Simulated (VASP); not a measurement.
# Density of states of Fe by spin

Fe, cubic, space group Im3̄m (No. 229); a = 2.857 Å. Calculated in VASP with the r²SCAN functional (16 × 16 × 16 k-points). The cell was relaxed with r²SCAN. Zero is the Fermi level. The minority spin is drawn to the left.

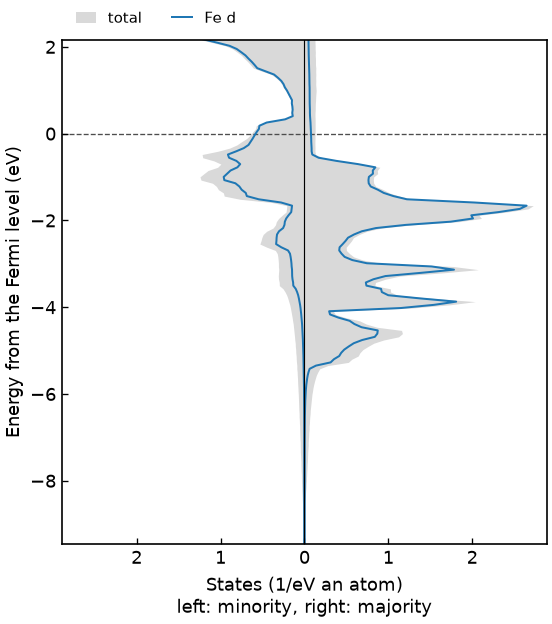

The majority spin holds 2.61 more electrons an atom than the minority spin, so the spin moment is 2.61 μB. At the Fermi level the majority spin has 0.13 and the minority spin 0.63 states per eV and atom, 5.0 times as many in the minority spin. Of the few simple magnetic orders tried, parallel moments have the lowest energy. The curves by orbital count only what lies inside spheres round the atoms.

Run time: 19 s on 4 MPI ranks of Intel Xeon 6975P-C (Granite Rapids), shared host (VASP, SCF and DOS, r2SCAN, spin-polarised, Fe, 1 atom, k-mesh 16×16×16, cutoff 400 eV).
